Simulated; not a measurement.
A series of runs on BaZnPF (P4/nmm).

```xyz
8
Lattice="4.1563 0.0000 0.0000 0.0000 4.1563 0.0000 0.0000 0.0000 9.4574" Properties=species:S:1:pos:R:3 pbc="T T T"
Ba    2.0782    0.0000    3.1377
Ba    0.0000    2.0782    6.3197
Zn    2.0782    2.0782    0.0000
Zn    0.0000    0.0000    0.0000
P     0.0000    2.0782    1.4101
P     2.0782    0.0000    8.0473
F     2.0782    2.0782    4.7287
F     0.0000    0.0000    4.7287
```

The cell and positions come from the Crystallography Open Database and are kept as given unless a step says otherwise. Spin-orbit coupling is left out unless a run names it.

Gaps on one mesh (4×4×2 mesh, 681 empty bands, screening to 150 eV, PAW set soft_1 files) as the start is changed. Program: an electronic-structure code.

| run | U (eV) | start gap (eV) | G0W0 gap (eV) |
| --- | --- | --- | --- |
| PBE | 0 | 0.425 | 1.314 |
| PBE+U(Zn-d,2) | 2 | 0.454 | 1.334 |
| PBE+U(Zn-d,6) | 6 | 0.499 | 1.374 |

Fit the last column against U by a straight line and predict the withheld run, PBE+U(Zn-d,5) (U = 5). How good is the prediction?

Least squares: the means are x = 2.667 and y = 1.341 eV; Σ(x − x̄)(y − ȳ) = 0.1868 and Σ(x − x̄)² = 18.67, so the slope is 0.01001.

G0W0: 1.314 +0.01001 x eV, with an r.m.s. residual of 0.000 eV. It predicts 1.364 eV; the run gave 1.364 eV, a miss of +0.000 eV, 0 % of the range of the series. The prediction is good.

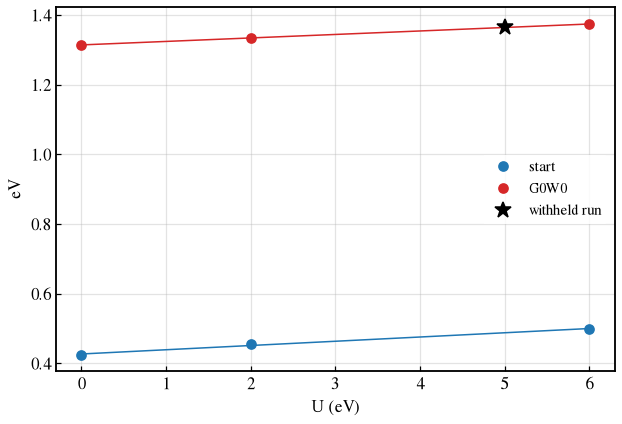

The fit and the withheld run.

The slopes are 0.012 (start) and 0.010 (G0W0) eV per unit.

Limits: not at the basis limit; d shell near the gap, gap tends to lie low; no spin-orbit coupling; coarse k mesh.

Measured cost of this study's runs, whether or not they are used above (G0W0, BaZnPF, 8 atoms, k-mesh 4×4×2, cutoff 420 eV, 681 empty bands, screening cutoff 150 eV, contour deformation), all on 1 × NVIDIA H100 80GB HBM3 (shared by up to 6 runs) with 2 threads of AMD EPYC 7R13 (Zen 3), shared host:

| level | runs | wall time |
| --- | --- | --- |
| PBE | 1 | 37 s |
| PBE+U | 3 | 39 to 53 s each |

[Paths, hosts, dates, memory and timing lines, banners, echoed tables and standing remarks are left out of the program output.]

[Logs are printed without paths, hosts, clocks, repeated set-up lines and the standing remarks that a program may print on its own settings, such as how far it seeks lower states.]

[Runs of the session that timed out or met a known fault of the program may be left out.]

[Cells called generated may have been cut or substituted from an entry of the Crystallography Open Database or the Materials Project.]

[Hosts, paths, dates, database ids (printed as entryN), source tags and the programs' standing remarks are cut or masked in the printed files.]
